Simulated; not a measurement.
# In_Si in SiO₂: formation energy and charge states

In on a Si site (In_Si) in SiO₂ (P3₂21), in a supercell of 72 atoms. The total energies were computed with PBEsol. Formation energies are given with chemical potentials of the pure elements. For Si that is the Si-rich limit. Other conditions shift all charge states alike, by an amount that depends on the compounds of In too. The solid line is the lowest formation energy, dotted lines continue each charge state, and the slope is the charge.

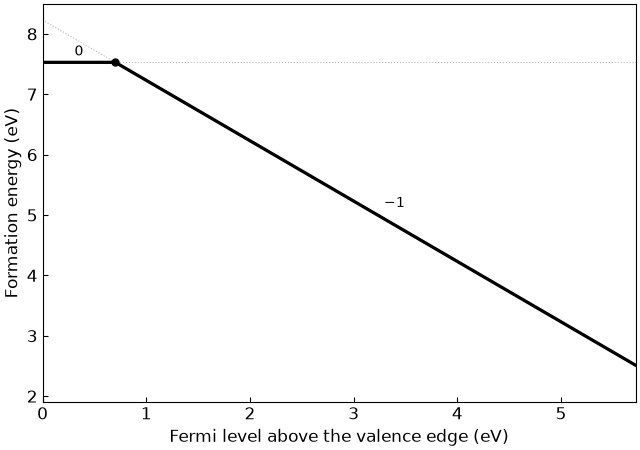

From the valence edge to the conduction edge the lowest charge state goes 0 → −1. The transition level is ε(0/−1) = 0.70 eV above the valence edge.

| charge state | formation energy at the valence edge (eV) | at the conduction edge (eV) |
| --- | --- | --- |
| 0 | 7.53 | 7.53 |
| −1 | 8.23 | 2.51 |

Charge states from 0 to −1 were run. Charged states carry corrections for the periodic images and the potential's zero, of up to 0.21 eV. The gap of 5.72 eV is that of PBEsol, which is as a rule too small; with a hybrid functional levels can move by an eV or more too. The chemical potential of In is that of the pure element; where a compound with the host's elements holds it more firmly, the true limit is lower, which raises all these energies alike and leaves the levels alone.

Measured cost of this study's runs, whether or not they are used above, all on 8 threads of Arm Neoverse V2, shared host:

| run | level | formula | atoms | charge | k-mesh | cutoff | runs | wall time |
| --- | --- | --- | --- | --- | --- | --- | --- | --- |
| cell relaxation | PBEsol | SiO2 | 9 | 0 | 7×7×5 | 420 eV | 1 | 8.7 s |
| DFPT phonons | PBEsol | SiO2 | 9 | 0 | 6×6×5 | 420 eV | 1 | 56 s |
| relaxation of atoms | PBEsol | InSi23O48 | 72 | -1 | 1×1×1 | 420 eV | 1 | 45 s |
| relaxation of atoms | PBEsol, spin-polarised | InSi23O48 | 72 | 0 | 1×1×1 | 420 eV | 1 | 3.1 min |
| relaxation of atoms | PBEsol | SiO2 | 18 | 0 | 2×2×1 | 420 eV | 1 | 2.6 s |
| SCF and bands | PBEsol | SiO2 | 9 | 0 | 7×7×5 | 420 eV | 2 | 7.9 to 8 s each |
| SCF, from a saved state | PBEsol | InSi23O48 | 72 | -1 | 2×2×2 | 420 eV | 1 | 41 s |
| SCF, from a saved state | PBEsol, spin-polarised | InSi23O48 | 72 | 0 | 2×2×2 | 420 eV | 1 | 2.8 min |
| SCF and fields at the nuclei, from a saved state | PBEsol, spin-polarised | InSi23O48 | 72 | 0 | 2×2×2 | 420 eV | 1 | 3 min |
| SCF | PBEsol | SiO2 | 18 | 0 | 4×4×2 | 420 eV | 1 | 4.3 s |
| place-levels (post-processing) | PBEsol | InSi23O48 | 72 | 0 | – | – | 1 | 0.2 s |

Each time is that of one step. Some steps read the files of earlier runs, which need not all be listed here.
